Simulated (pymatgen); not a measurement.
# Diffraction lines of V₄GeS₈

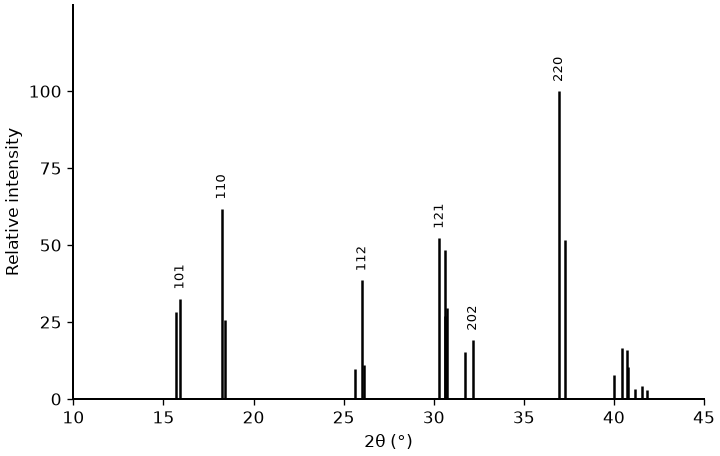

V₄GeS₈ in the orthorhombic space group Imm2, a = 6.812 Å, b = 6.946 Å and c = 9.634 Å (computed by DFT). The X-ray powder pattern was calculated from the crystal structure from 10° to 45° for Cu Kα₁ radiation (1.5406 Å) (kinematic theory, neutral, spherical atoms, the atoms at rest). Lines under 1 % of the strongest are left out.

The highest line, (220), stands at 2θ = 36.94° (d = 2.432 Å). The next strongest, (110) at 18.23°, reaches 62 % of it. (211) and (103) lie only 0.11° apart near 30.6°, so a laboratory diffractometer would show them as one peak. No line with an odd h + k + l appears, since the cell is body-centred. The first line, (011) at 15.72°, comes from the widest-spaced planes that reflect noticeably, 5.634 Å apart.

Cost of the run (pymatgen, X-ray powder pattern, V4GeS8): 2.6 s of wall time on 1 thread of Arm Neoverse N1, shared host.
